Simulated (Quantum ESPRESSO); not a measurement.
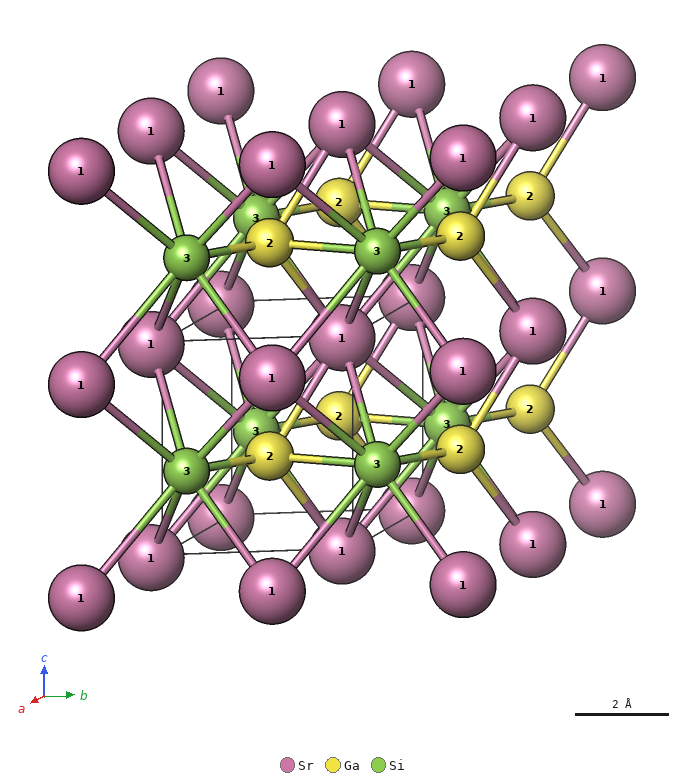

**Figure 1.** The structure (ball-and-stick view of the cell of the calculation, set on other vectors, repeated 2 × 2 × 2, seen slightly off an axis; atoms are numbered from 1 in the order of the input). An atom can appear more than once, as a periodic image.

SrGaSi: single-point calculation

System: SrGaSi (P1, 3 atoms in the cell).
Method: Kohn-Sham DFT of a periodic cell, PBE, SSSP 1.3 efficiency PBE, no spin polarisation (Quantum ESPRESSO 7.5).

The structure derives from a Materials Project entry.

**What the program printed**
```
This program is part of the open-source Quantum ESPRESSO suite
     for quantum simulation of materials; please cite
         "P. Giannozzi et al., J. Phys.:Condens. Matter 21 395502 (2009);
         "P. Giannozzi et al., J. Phys.:Condens. Matter 29 465901 (2017);
         "P. Giannozzi et al., J. Chem. Phys. 152 154105 (2020);
          URL
     in publications or presentations arising from this work. More details at

     file Ga.pbe-dn-kjpaw_psl.1.0.0.UPF: wavefunction(s)  4S renormalized

     G-vector sticks info
     --------------------
     sticks:   dense  smooth     PW     G-vecs:    dense   smooth      PW
     Sum        2407    1201    349               108289    38339    5821

     Using Slab Decomposition

     bravais-lattice index     =            0
     lattice parameter (alat)  =       7.8983  a.u.
     unit-cell volume          =     483.4893 (a.u.)^3
     number of atoms/cell      =            3
     number of atomic types    =            3
     number of electrons       =        27.00
     number of Kohn-Sham states=           21
     kinetic-energy cutoff     =      70.0000  Ry
     charge density cutoff     =     560.0000  Ry
     scf convergence threshold =      6.0E-10
     mixing beta               =       0.5000
     number of iterations used =            8  plain     mixing
     Exchange-correlation= PBE
                           (   1   4   3   4   0   0   0)

     celldm(1)=   7.898256  celldm(2)=   0.000000  celldm(3)=   0.000000
     celldm(4)=   0.000000  celldm(5)=   0.000000  celldm(6)=   0.000000

     crystal axes: (cart. coord. in units of alat)
               a(1) = (   1.000000   0.000000   0.000000 )
               a(2) = (  -0.500000   0.866025   0.000000 )
               a(3) = (   0.000000   0.000000   1.133085 )

     reciprocal axes: (cart. coord. in units 2 pi/alat)
               b(1) = (  1.000000  0.577350 -0.000000 )
               b(2) = (  0.000000  1.154701  0.000000 )
               b(3) = (  0.000000 -0.000000  0.882546 )

     PseudoPot. # 1 for Sr read from file:
     Sr_pbe_v1.uspp.F.UPF
     Pseudo is Ultrasoft + core correction, Zval = 10.0
     Generated by new atomic code, or converted to UPF format
     Using radial grid of  883 points,  6 beta functions with:
                l(1) =   0
                l(2) =   0
                l(3) =   1
                l(4) =   1
                l(5) =   2
                l(6) =   2
     Q(r) pseudized with  6 coefficients,  rinner =    1.400   1.400   1.400
                                                       1.400   1.400

     PseudoPot. # 2 for Ga read from file:
     Ga.pbe-dn-kjpaw_psl.1.0.0.UPF
     Pseudo is Projector augmented-wave + core cor, Zval = 13.0
     Generated using "atomic" code by A. Dal Corso  v.5.1
     Shape of augmentation charge: PSQ
     Using radial grid of 1205 points,  6 beta functions with:
                l(1) =   0
                l(2) =   0
                l(3) =   1
                l(4) =   1
                l(5) =   2
                l(6) =   2
     Q(r) pseudized with 0 coefficients

     PseudoPot. # 3 for Si read from file:
     Si.pbe-n-rrkjus_psl.1.0.0.UPF
     Pseudo is Ultrasoft + core correction, Zval =  4.0
     Generated using "atomic" code by A. Dal Corso  v.5.1
     Using radial grid of 1141 points,  6 beta functions with:
                l(1) =   0
                l(2) =   0
                l(3) =   1
                l(4) =   1
                l(5) =   2
                l(6) =   2
     Q(r) pseudized with 0 coefficients

     atomic species   valence    mass     pseudopotential
     Sr               10.00    87.62000     Sr( 1.00)
     Ga               13.00    69.72300     Ga( 1.00)
     Si                4.00    28.08500     Si( 1.00)

     No symmetry found

   Cartesian axes

     site n.     atom                  positions (alat units)
         1        Sr     tau(   1) = (   0.4418234   0.8597770   1.1213052  )
         2        Ga     tau(   2) = (   0.0252091   0.6210049   0.5620649  )
         3        Si     tau(   3) = (   0.5329676   0.2512689   0.5828000  )

     number of k points=   148  Fermi-Dirac smearing, width (Ry)=  0.0037

     Number of k-points >= 100: set verbosity='high' to print them.

     Dense  grid:   108289 G-vectors     FFT dimensions: (  60,  60,  72)

     Smooth grid:    38339 G-vectors     FFT dimensions: (  45,  45,  48)

     Initial potential from superposition of free atoms

     starting charge      26.9628, renormalised to      27.0000

     negative rho (up, down):  6.354E-02 0.000E+00
     Starting wfcs are   26 randomized atomic wfcs

     Self-consistent Calculation

     iteration #  1     ecut=    70.00 Ry     beta= 0.50
     Davidson diagonalization with overlap
     ethr =  1.00E-02,  avg # of iterations =  4.3

     Threshold (ethr) on eigenvalues was too large:
     Diagonalizing with lowered threshold

     Davidson diagonalization with overlap
     ethr =  3.74E-04,  avg # of iterations =  5.7

     negative rho (up, down):  6.410E-02 0.000E+00

     total energy              =    -359.49037565 Ry
     estimated scf accuracy    <       0.12468924 Ry

     iteration #  2     ecut=    70.00 Ry     beta= 0.50
     Davidson diagonalization with overlap
     ethr =  4.62E-04,  avg # of iterations =  2.5

     negative rho (up, down):  6.478E-02 0.000E+00

     total energy              =    -359.51637271 Ry
     estimated scf accuracy    <       0.01290847 Ry

     iteration #  3     ecut=    70.00 Ry     beta= 0.50
     Davidson diagonalization with overlap
     ethr =  4.78E-05,  avg # of iterations =  6.8

     negative rho (up, down):  6.524E-02 0.000E+00

     total energy              =    -359.52125570 Ry
     estimated scf accuracy    <       0.00313634 Ry

     iteration #  4     ecut=    70.00 Ry     beta= 0.50
     Davidson diagonalization with overlap
     c_bands:  1 eigenvalues not converged
     ethr =  1.16E-05,  avg # of iterations =  5.8

     negative rho (up, down):  6.561E-02 0.000E+00

     total energy              =    -359.52188788 Ry
     estimated scf accuracy    <       0.00124077 Ry

     iteration #  5     ecut=    70.00 Ry     beta= 0.50
     Davidson diagonalization with overlap
     ethr =  4.60E-06,  avg # of iterations =  3.4

     negative rho (up, down):  6.562E-02 0.000E+00

     total energy              =    -359.52201114 Ry
     estimated scf accuracy    <       0.00002591 Ry

     iteration #  6     ecut=    70.00 Ry     beta= 0.50
     Davidson diagonalization with overlap
     c_bands:  1 eigenvalues not converged
     ethr =  9.60E-08,  avg # of iterations =  7.9

     negative rho (up, down):  6.559E-02 0.000E+00

     total energy              =    -359.52208367 Ry
     estimated scf accuracy    <       0.00000418 Ry

     iteration #  7     ecut=    70.00 Ry     beta= 0.50
     Davidson diagonalization with overlap
     ethr =  1.55E-08,  avg # of iterations =  4.2

     negative rho (up, down):  6.559E-02 0.000E+00

     total energy              =    -359.52208491 Ry
     estimated scf accuracy    <       0.00000060 Ry

     iteration #  8     ecut=    70.00 Ry     beta= 0.50
     Davidson diagonalization with overlap
     ethr =  2.21E-09,  avg # of iterations =  3.9

     negative rho (up, down):  6.559E-02 0.000E+00

     total energy              =    -359.52208510 Ry
     estimated scf accuracy    <       0.00000005 Ry

     iteration #  9     ecut=    70.00 Ry     beta= 0.50
     Davidson diagonalization with overlap
     ethr =  1.68E-10,  avg # of iterations =  5.0

     negative rho (up, down):  6.559E-02 0.000E+00

     total energy              =    -359.52208514 Ry
     estimated scf accuracy    <       0.00000004 Ry

     iteration # 10     ecut=    70.00 Ry     beta= 0.50
     Davidson diagonalization with overlap
     ethr =  1.39E-10,  avg # of iterations =  2.6

     negative rho (up, down):  6.559E-02 0.000E+00

     total energy              =    -359.52208514 Ry
     estimated scf accuracy    <          1.8E-09 Ry

     iteration # 11     ecut=    70.00 Ry     beta= 0.50
     Davidson diagonalization with overlap
     ethr =  6.57E-12,  avg # of iterations =  7.8

     negative rho (up, down):  6.559E-02 0.000E+00

     total energy              =    -359.52208514 Ry
     estimated scf accuracy    <          9.1E-09 Ry

     iteration # 12     ecut=    70.00 Ry     beta= 0.50
     Davidson diagonalization with overlap
     ethr =  6.57E-12,  avg # of iterations =  1.0

     negative rho (up, down):  6.559E-02 0.000E+00

     total energy              =    -359.52208514 Ry
     estimated scf accuracy    <          6.0E-09 Ry

     iteration # 13     ecut=    70.00 Ry     beta= 0.50
     Davidson diagonalization with overlap
     ethr =  6.57E-12,  avg # of iterations =  5.0

     negative rho (up, down):  6.559E-02 0.000E+00

     End of self-consistent calculation

     Number of k-points >= 100: set verbosity='high' to print the bands.

     the Fermi energy is     8.6599 ev

!    total energy              =    -359.52208514 Ry
     estimated scf accuracy    <          1.8E-10 Ry
     smearing contrib. (-TS)   =      -0.00074122 Ry
     internal energy E=F+TS    =    -359.52134393 Ry

     The total energy is F=E-TS. E is the sum of the following terms:
     one-electron contribution =    -133.88903601 Ry
     hartree contribution      =      85.30444004 Ry
     xc contribution           =     -62.65407964 Ry
     ewald contribution        =    -137.12051150 Ry
     one-center paw contrib.   =    -111.16215682 Ry

     convergence has been achieved in  13 iterations

     negative rho (up, down):  6.559E-02 0.000E+00

     Forces acting on atoms (cartesian axes, Ry/au):

     atom    1 type  1   force =     0.04729730    0.00317558    0.01568332
     atom    2 type  2   force =    -0.02119641   -0.20055951   -0.01077302
     atom    3 type  3   force =    -0.02610089    0.19738393   -0.00491031

     Total force =     0.288008     Total SCF correction =     0.000001

     Computing stress (Cartesian axis) and pressure

     negative rho (up, down):  6.559E-02 0.000E+00
          total   stress  (Ry/bohr**3)                   (kbar)     P=       61.75
  -0.00003395   0.00005149   0.00006736           -4.99        7.57        9.91
   0.00005149   0.00108118   0.00003982            7.57      159.05        5.86
   0.00006736   0.00003982   0.00021198            9.91        5.86       31.18

=------------------------------------------------------------------------------=
   JOB DONE.
=------------------------------------------------------------------------------=
```

**File pp_potential.out**
```
This program is part of the open-source Quantum ESPRESSO suite
     for quantum simulation of materials; please cite
         "P. Giannozzi et al., J. Phys.:Condens. Matter 21 395502 (2009);
         "P. Giannozzi et al., J. Phys.:Condens. Matter 29 465901 (2017);
         "P. Giannozzi et al., J. Chem. Phys. 152 154105 (2020);
          URL
     in publications or presentations arising from this work. More details at

     ./tmp/pwscf.save/
     file Ga.pbe-dn-kjpaw_psl.1.0.0.UPF: wavefunction(s)  4S renormalized

     IMPORTANT: XC functional enforced from input :
     Exchange-correlation= PBE
                           (   1   4   3   4   0   0   0)
     Any further DFT definition will be discarded
     Please, verify this is what you really want

     G-vector sticks info
     --------------------
     sticks:   dense  smooth     PW     G-vecs:    dense   smooth      PW
     Sum        2407    1201    349               108289    38339    5821

     Using Slab Decomposition

     negative rho (up, down):  6.559E-02 0.000E+00

     Calling punch_plot, plot_num =  11
     Writing data to file  potential.dat
     Reading data from file  potential.dat

     Writing data to be plotted to file potential.cube
     Plot Type: 3D                     Output format: Gaussian cube

=------------------------------------------------------------------------------=
   JOB DONE.
=------------------------------------------------------------------------------=
```

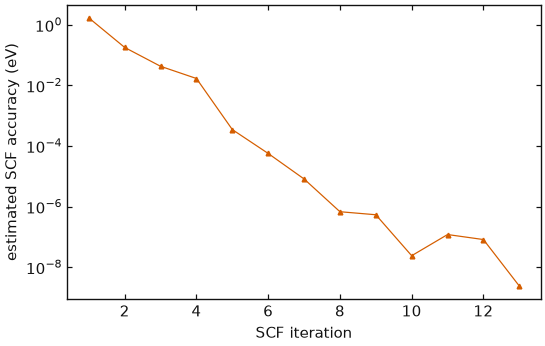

**Figure 2.** Convergence of the self-consistent field: estimated SCF accuracy against the iteration. The field takes 13 iterations in all.

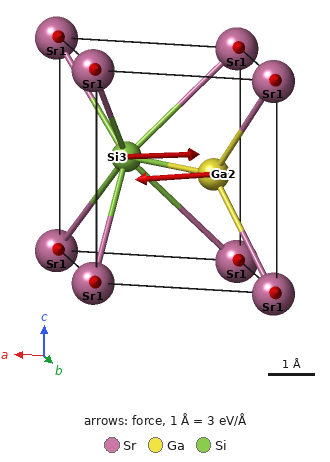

**Figure 3.** Forces on the atoms as red arrows (ball-and-stick view of the cell of the calculation, set on other vectors, seen at an oblique angle; atoms are numbered from 1 in the order of the input). The largest act on Ga2 (5.19 eV/Å); Si3 (5.12 eV/Å). The geometry is not a stationary point of this energy.

The run was set up as follows.

**The input**
```
&CONTROL
  calculation = 'scf'
  prefix = 'pwscf'
  outdir = './tmp'
  pseudo_dir = './pseudo'
  tprnfor = .true.
  tstress = .true.
  disk_io = 'low'
/
&SYSTEM
  ibrav = 0
  nat = 3
  ntyp = 3
  ecutwfc = 70
  ecutrho = 560
  nbnd = 21
  occupations = 'smearing'
  smearing = 'fd'
  degauss = 0.00367493
/
&ELECTRONS
  conv_thr = 6d-10
  electron_maxstep = 120
  mixing_beta = 0.5
/
ATOMIC_SPECIES
Sr    87.6200 Sr_pbe_v1.uspp.F.UPF
Ga    69.7230 Ga.pbe-dn-kjpaw_psl.1.0.0.UPF
Si    28.0850 Si.pbe-n-rrkjus_psl.1.0.0.UPF
CELL_PARAMETERS angstrom
   4.1795772300    0.0000000000    0.0000000000
  -2.0897886200    3.6196200600    0.0000000000
   0.0000000000    0.0000000000    4.7358166600
ATOMIC_POSITIONS crystal
Sr     0.9382158700    0.9927849800    0.9896037300
Ga     0.3837464300    0.7170747400    0.4960483100
Si     0.6780377000    0.2901402800    0.5143479700
K_POINTS automatic
7 7 6 0 0 0
```

**File pp_density.in**
```
&INPUTPP
  prefix = 'pwscf'
  outdir = './tmp'
  filplot = 'density.dat'
  plot_num = 0
/
&PLOT
  nfile = 1
  filepp(1) = 'density.dat'
  iflag = 3
  output_format = 6
  fileout = 'density.cube'
/
```

**File pp_potential.in**
```
&INPUTPP
  prefix = 'pwscf'
  outdir = './tmp'
  filplot = 'potential.dat'
  plot_num = 11
/
&PLOT
  nfile = 1
  filepp(1) = 'potential.dat'
  iflag = 3
  output_format = 6
  fileout = 'potential.cube'
/
```

Launched with:
```bash
OMP_NUM_THREADS=1 pw.x -in pw.in > pw.out
OMP_NUM_THREADS=1 pp.x -in pp_density.in > pp_density.out
OMP_NUM_THREADS=1 pp.x -in pp_potential.in > pp_potential.out
```

**Key numbers**

- outcome: converged
- space group (tolerance 0.01 Å): P1 (1)
- electrons treated: 27
- free energy: −4891.5472 eV
- gap on the k-point mesh: none (metallic)
- pressure: 6.17 GPa
- largest force (length of the vector): 5.193 eV/Å
- hardware: 1 thread of Intel Xeon (Sapphire Rapids), 16 GiB of memory available, shared host
- wall time: 5.7 min
- peak memory: 0.64 GiB

**Remarks**

Notes on the run: negative rho.
